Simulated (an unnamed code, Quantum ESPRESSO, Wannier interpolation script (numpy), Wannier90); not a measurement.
# CoO: Hall conductivities by two programs, part 2 of 2

Aim: run one cell of CoO through two programs and see how far the Hall conductivities agree.

unnamed code, and Quantum ESPRESSO with Wannier90; PBE, plane waves, spinors with spin–orbit coupling; Wannier interpolation.

So far. Step 4 (Sums over the zone): On the meshes from coarse to fine the spin Hall component z:xy at 200 K reads -476, -477 and -476 (hbar/e) S/cm. The last step changes it by under 1 %, so at the Fermi energy the sum has settled for this model. Step 5 (Self-consistent run, Quantum ESPRESSO): The run ends ferromagnetic, in the typed pattern.

## (7) Overlaps, projections and spin matrices

Level of this step: PBE plane-wave DFT on spinors with spin-orbit coupling, PseudoDojo norm-conserving fully relativistic potentials; Wannier functions (Quantum ESPRESSO).

Overlaps between neighbouring points give spreads and the position operator; the spin matrices serve the spin current.

File pw2wan.in:

```
&inputpp
  outdir = './tmp', prefix = 'w', seedname = 'w'
  write_mmn = .true., write_amn = .true., write_spn = .true., spn_formatted = .true.
/
```

Started as:

```bash
> OMP_NUM_THREADS=1 mpirun -n 2 pw2wannier90.x -in pw2wan.in > pw2wannier90.out
```

The log of the run:

```text
[excerpt: banner, timings and solver notes left out]
[banner, memory and clock lines left out]
     Reading nscf_save data
     ./tmp/w.save/
     IMPORTANT: XC functional enforced from input :
     Exchange-correlation= PBE
                           (   1   4   3   4   0   0   0)
     Any further DFT definition will be discarded
     Please, verify this is what you really want
     Reading collected, re-writing distributed wavefunctions
      Spin CASE ( non-collinear )
  Wannier mode is: standalone
  -----------------
  *** Reading nnkp
  -----------------
[...]
0.000000    0.000000    0.000000  2  1  1    1.000000
[... cut ...]
  *** Compute  A projections
  Number of local k points =      216
  AMN calculated
  ---------------
  *** Compute  M
  ---------------
  Number of local k points =      216
  MMN calculated
  ------------------
  *** Compute  Spin
  ------------------
  Number of local k points =      216
  SPIN calculated
  *** Orbital terms are not computed
  *** SHC terms are not computed
  ----------------
  *** Write bands
  ----------------
  *** Plot info is not printed
  *** Parity info is not printed
  ------------
  *** Stop pp
  ------------
     Internal routines:
     Internal routines:
```

## (8) Subspace and localisation

Wannier90 first disentangles the subspace, then fixes the gauge.

File w.win:

```
num_wann = 20
num_bands = 32
exclude_bands = 1-8
dis_win_max = 35.36
dis_froz_max = 15.47
dis_num_iter = 200
dis_conv_tol = 1e-7
dis_mix_ratio = 0.8
num_iter = 200
conv_tol = 1e-6
conv_window = 4
num_print_cycles = 50
guiding_centres = true
spinors = true
spn_formatted = true
write_u_matrices = true
begin projections
f=0.000000,0.000000,0.000000:s;d
f=0.500000,0.500000,0.500000:s;p
end projections
begin unit_cell_cart
ang
 0.00000000 2.13150000 2.13150000
 2.13150000 0.00000000 2.13150000
 2.13150000 2.13150000 0.00000000
end unit_cell_cart
begin atoms_frac
Co 0.00000000 0.00000000 0.00000000
O 0.50000000 0.50000000 0.50000000
end atoms_frac
mp_grid = 6 6 6
begin kpoints
 0.0000000000 0.0000000000 0.0000000000
 0.0000000000 0.0000000000 0.1666666667
 0.0000000000 0.0000000000 0.3333333333
 ... (the rest of the uniform mesh)
end kpoints
```

Started as:

```bash
> OMP_NUM_THREADS=1 mpirun -n 2 wannier90.x w > wannier90.out
```

The log of the run:

```text
[excerpt: banners, tables of k-points and intermediate centres left out]
                                    SYSTEM
                                    ------
                              Lattice Vectors (Ang)
                    a_1     0.000000   2.131500   2.131500
                    a_2     2.131500   0.000000   2.131500
                    a_3     2.131500   2.131500   0.000000
                   Unit Cell Volume:      19.36805  (Ang^3)
                        Reciprocal-Space Vectors (Ang^-1)
                    b_1    -1.473888   1.473888   1.473888
[...]
 All done: wannier90 exiting
```

Numbers from this step:

```yaml
gauge_invariant_spread: 11.65 Å²
diagonal_spread: 2.00e-6 Å²
off_diagonal_spread: 1.978 Å²
total_spread: 13.63 Å²
```

Interpolated by postw90 (geninterp) along a path through the zone, the model misses the run's bands near the Fermi energy by 7.5 meV r.m.s. (53 meV at most).

## (9) Berry-phase sums

The same sums are made on Wannier90's model.

A script takes Wannier90's subspace and gauge as they are, with no iterations of its own, and reads the exact spin matrices. Pairs of states closer than 0.02 eV are damped in the spin and orbital sums (the key broadening serves the optics alone). Meshes are rounded to multiples of the Wannier mesh, and the results are averaged over the point group, which imposes its zeros and equalities. Vectors are given as (σ_yz, σ_zx, σ_xy). The axis is that of the majority spin, which the programs print as a positive magnetization (up less down electrons); the magnetic moment of electrons points against their spin, so papers that count along it give the other sign.

File berry.in:

```
seed = w
model = wannier90
reduce_mesh = true
fermi_energy = 14.13773
temperature = 200
threads = 2
electrons = 15
moments = 0.000 -0.000 2.522  0.000 -0.000 0.342
meshes = 30 30 30  66 66 66  102 102 102
outer_window = -6.28 35.36
frozen_window = -6.28 15.47
broadening = 0.05
plane = -0.0 -0.5 -0.5  0 1 0  0 0 1
plane_points = 61
node_window = 0.2
node_mesh = 14
```

Started as:

```bash
> python berry.py berry.in
```

The log of the run:

```text
Wannier interpolation of Berry-phase quantities

 bands 32, functions 20, k-points 216 (6 6 6), neighbours 8
 states in the outer window: 26 to 30; frozen: 16 to 19
 subspace: Omega_I = 11.6545 A^2 [...]; least singular value of the projections 3.54e-01; [...]; share on the trial orbitals 0.9919
 total spread 13.6326 A^2
   n      centre (A)                     spread (A^2)
   1    0.0000    0.0000    0.0000     1.6956
   2    0.0000    0.0000    0.0000     1.7487
   3    0.0000    0.0000    0.0000     0.4107
   4    0.0000    0.0000    0.0000     0.4451
   5    0.0000    0.0000    0.0000     0.4727
   6    0.0000    0.0000    0.0000     0.5390
[...]
sums are averaged over 16 operations of the point group (8 with time reversal)
 Fermi level of the model for 15 electrons at 200 K: 14.1415 eV (+4 meV from the typed one)
 model ready after 7 s

 anomalous Hall conductivity at the Fermi level (S/cm)
   mesh            T = 0: yz          zx          xy    |  T: yz          zx          xy       seconds   points summed
   30   30   30          0.0         0.0     -1032.4  |         0.0         0.0      -945.6      10.5     27000
   66   66   66          0.0         0.0     -1030.8  |         0.0         0.0      -946.7      10.4     27216
  102  102  102          0.0         0.0     -1033.0  |         0.0         0.0      -945.5      33.9     87480
 mesh 30 30 30: spin Hall z:xy x:yz y:zx    -473.9       5.3      22.3; orbital    -900.3   -1092.5   -1063.0; Nernst   0.000   0.000   1.970
 mesh 66 66 66: spin Hall z:xy x:yz y:zx    -474.2       5.2      22.3; orbital    -899.8   -1092.3   -1063.2; Nernst   0.000   0.000   1.940
 mesh 102 102 102: spin Hall z:xy x:yz y:zx    -473.8       5.2      22.4; orbital    -900.2   -1092.5   -1063.3; Nernst   0.000   0.000   1.966
 largest part removed by the averaging on the shifted mesh 30 30 30 (noise of model and mesh): ahc 1, shc 0, ohc 5

 at the Fermi level, T = 200 K: states below 15.000, density of states 3.309 /eV a cell
 anomalous Nernst conductivity yz zx xy (A/(m K)):     0.000     0.000     1.966
 plasma energies xx yy zz (eV):    2.189    2.189    2.238
 spin moment of the model (muB):    0.000    0.000    2.992
 orbital moment about the atoms (muB):   0.0000   0.0000   0.2061
 spin Hall conductivity ((hbar/e) S/cm); rows current, columns field
   x         0.0        0.0        0.0
             0.0        0.0        5.2
             0.0      -22.4        0.0
   y         0.0        0.0       -5.2
             0.0        0.0        0.0
            22.4        0.0        0.0
   z         0.0     -473.8        0.0
           473.8        0.0        0.0
             0.0        0.0        0.0
 orbital (atom-centred) Hall conductivity ((hbar/e) S/cm); rows current, columns field
   x         0.0        0.0        0.0
             0.0        0.0    -1092.5
             0.0     1063.3        0.0
   y         0.0        0.0     1092.5
             0.0        0.0        0.0
         -1063.3        0.0        0.0
   z         0.0     -900.2        0.0
           900.2        0.0        0.0
             0.0        0.0        0.0
[...]
curvature map on 61 x 61 points: largest |Omega| x y z (A^2)       38.0      112.9      108.4

 touching points of neighbouring bands within 0.2 eV: 40 found (5 s; the search isn't exhaustive)
    k (fractional)              lower band  E-EF (eV)  Chern number
  -0.0556   0.4444   0.5000       15       0.126 line or unresolved
   0.4444  -0.0556   0.5000       15       0.126 line or unresolved
   0.0556  -0.4444  -0.5000       15       0.126 line or unresolved
  -0.4444   0.0556  -0.5000       15       0.126 line or unresolved
  -0.0154  -0.0154  -0.0032       17       0.054 line or unresolved
   0.4215  -0.1914  -0.1937       14      -0.200 line or unresolved
  -0.1914   0.4215  -0.1937       14      -0.200 line or unresolved
   0.0139   0.0139   0.0004       17       0.054 line or unresolved
  -0.3848   0.4215  -0.3870       14      -0.200 line or unresolved
   0.4215  -0.3848  -0.3870       14      -0.200 line or unresolved
  -0.3848   0.0023   0.1937       14      -0.200 line or unresolved
   0.0023  -0.3848   0.1937       14      -0.200 line or unresolved
  -0.0023   0.1914  -0.3870       14      -0.200 line or unresolved
   0.1914  -0.0023  -0.3870       14      -0.200 line or unresolved
  -0.1190   0.2106   0.0916       15      -0.177 line or unresolved
   0.2106  -0.1190   0.0916       15      -0.177 line or unresolved
   0.0023  -0.1914   0.3870       14      -0.200 line or unresolved
  -0.1914   0.0023   0.3870       14      -0.200 line or unresolved
  -0.0023   0.3848  -0.1937       14      -0.200 line or unresolved
   0.3848  -0.0023  -0.1937       14      -0.200 line or unresolved
  -0.2487   0.1458  -0.1029       15      -0.042 line or unresolved
   0.1458  -0.2487  -0.1029       15      -0.042 line or unresolved
  -0.2140  -0.1208  -0.3347       15      -0.164 line or unresolved
  -0.1208  -0.2140  -0.3347       15      -0.164 line or unresolved
  -0.1502  -0.2523  -0.4025       15      -0.031 line or unresolved
  -0.2523  -0.1502  -0.4025       15      -0.031 line or unresolved
   0.2387   0.1365   0.3752       15      -0.073 line or unresolved
   0.1365   0.2387   0.3752       15      -0.073 line or unresolved
   0.1843   0.2632   0.4475       15      -0.003 line or unresolved
   0.2632   0.1843   0.4475       15      -0.003 line or unresolved
   0.2445  -0.1415   0.1030       15      -0.054 line or unresolved
  -0.1415   0.2445   0.1030       15      -0.054 line or unresolved
  -0.4215   0.1914   0.1937       14      -0.200 line or unresolved
   0.1914  -0.4215   0.1937       14      -0.200 line or unresolved
  -0.2362  -0.2432  -0.4794       15      -0.016 line or unresolved
  -0.2432  -0.2362  -0.4794       15      -0.016 line or unresolved
   0.1983   0.2618   0.4601       15      -0.004 line or unresolved
   0.2125  -0.2576  -0.0451       15      -0.009 line or unresolved
  -0.2576   0.2125  -0.0451       15      -0.009 line or unresolved
  -0.2238   0.2521   0.0283       15      -0.013 line or unresolved

 done after 70 s
```

The job ended after 70 s (2 threads; peak memory 0.36 GiB; 2.2 min of CPU time).

The model follows the run's bands within 1.33 eV of the Fermi energy to 7.5 meV r.m.s. and 53 meV at worst, inside the 50 and 400 meV that were set as limits.

On the meshes from coarse to fine the Hall conductivity along the spin axis at 200 K reads -946, -947 and -945 S/cm. The last step changes it by under 1 %, so at the Fermi energy the sum has settled for this model.

On the meshes from coarse to fine the spin Hall component z:xy at 200 K reads -474, -474 and -474 (hbar/e) S/cm. The last step changes it by under 1 %, so at the Fermi energy the sum has settled for this model.

## (10) The two chains compared

Potentials: norm-conserving in the unnamed code, norm-conserving in Quantum ESPRESSO (the same PseudoDojo files). Cutoffs 1040 and 1115.7 eV, self-consistent meshes 8×8×8 and 8×8×8, smearing 0.05 and 0.05 eV.

| quantity | unnamed code | Quantum ESPRESSO |
| --- | --- | --- |
| Hall conductivity along the spin axis (S/cm) | -945 | -945 |
| Nernst conductivity along the spin axis (A/(m K)) | 1.91 | 1.97 |
| spin Hall conductivity ((hbar/e) S/cm) | -476 | -474 |
| miss along the path near the Fermi energy, r.m.s. (eV) | 0.005328 | 0.0075 |

The runs together. Table of anomalous Hall conductivity by shift of the Fermi energy, zero at the neutral filling:

| shift of the Fermi energy (eV) | unnamed code (S/cm) | Quantum ESPRESSO (S/cm) |
| --- | --- | --- |
| -1.4 | 15.7 | 17.6 |
| -1.2 | -4.70 | -7.80 |
| -1.0 | 72.8 | 69.4 |
| -0.8 | -44.9 | -38.2 |
| -0.6 | -47.9 | -45.0 |
| -0.4 | 102 | 97 |
| -0.2 | -76.2 | -75.7 |
| 0.0 | -946 | -946 |
| 0.2 | -55.9 | -53.4 |
| 0.4 | 26.4 | 29.1 |
| 0.6 | 38.6 | 40.0 |
| 0.8 | 55.6 | 62.3 |
| 1.0 | 92.8 | 95 |
| 1.2 | 54.5 | 60.4 |
| 1.4 | 42.2 | 25.7 |

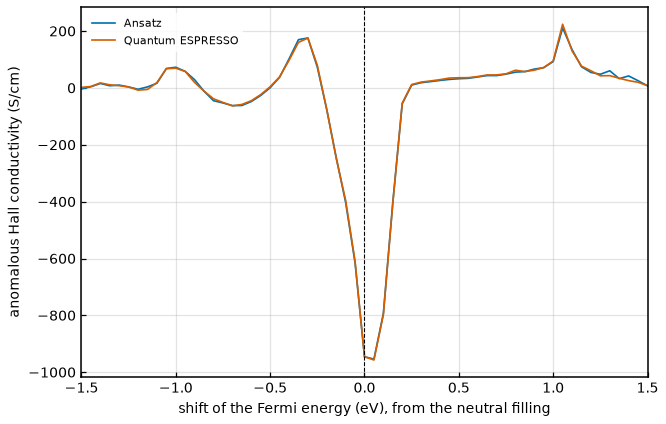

Anomalous Hall conductivity, plotted against shift of the Fermi energy.

## (11) Size in conductance quanta

The volume an atom is 9.68 Å³, and its cube root, d = 2.13 Å, serves as a length scale. One conductance quantum over that length gives (e²/h)/d = 3.874×10⁻⁵ S / 2.13×10⁻⁸ cm = 1819 S/cm. The computed -945 S/cm is -0.52 of that. For a sample with a resistivity of 50 μΩ cm (σ = 2×10⁴ S/cm, a value assumed for the example) the Hall angle would be -945/20000 = -4.7 %.

## (12) Summary of results

* Hall conductivity along the spin axis, the unnamed code: -945 S/cm
* Hall conductivity along the spin axis, Quantum ESPRESSO: -945 S/cm
* spin Hall conductivity, the unnamed code: -476 (hbar/e) S/cm
* spin Hall conductivity, Quantum ESPRESSO: -474 (hbar/e) S/cm

**Reading.** The Hall conductivities, -945 and -945, differ by 0 % of the larger. The spin Hall conductivities, -476 and -474, differ by 0.42 % of the larger. A shift of the Fermi energy by ±0.1 eV moves the largest component of the unnamed-code model between -954 and -402 S/cm, so doping, disorder or another functional can change it much. Leaving out the off-diagonal position elements (the tight-binding limit) moves the Hall vector by 0.39 %. The Nernst value follows the slope of the Hall curve: the Mott formula on that slope gives 1.7 A/(m K) against 1.9 from the full integral. Over the scan the two curves (xy) lie furthest apart at a shift of 1.30 eV (60.4 against 43.2), which is 1.8 % of the larger curve's peak; it is a single point of the scan and may be an artefact of the mesh. Both models are summed by one script on like meshes, so this tests the states and the Wannier functions, not the sum. The spin operators differ too: projected for the unnamed code, exact for Quantum ESPRESSO. postw90, at 0 K, on coarse meshes and at the typed Fermi energy, gives a Hall vector of (0, 0, -1006) S/cm on 24×24×24 and a spin Hall component z:xy of -504 on 24×24×24; sums at 0 K on such meshes scatter, so these are rough checks. The self-consistent runs give net moments of 2.97 and 2.97 μB a cell. In the results only the spin Hall component with the spin along the moments is given; where spin–orbit splittings are small, it also hangs on the damping of close pairs (0.02 eV here). Only the intrinsic part is computed; wherever there are carriers, scattering adds side-jump and skew parts of either sign. The typed magnetic state was kept; it was not shown to be the lowest, and a real sample may order otherwise. Without a Hubbard U, semilocal functionals describe the d shells of such compounds poorly.

[Logs and program files are shortened in this print: banners, set-up blocks, solver, clock and traceback lines can be left out without a mark of their own.]

[Logs are printed without paths, hosts, clocks, repeated set-up lines and the standing remarks that a program may print on its own settings, such as how far it seeks lower states.]

[Hosts, paths, dates, database ids (printed as entryN), source tags and the programs' standing remarks are cut or masked in the printed files.]

[Where a cell is said to come from a database of computed structures, the database is the Materials Project.]

[Lattice constants of own cells that a recipe calls measured were typed without a cited source.]

[This study's Quantum ESPRESSO runs used version 7.5.]
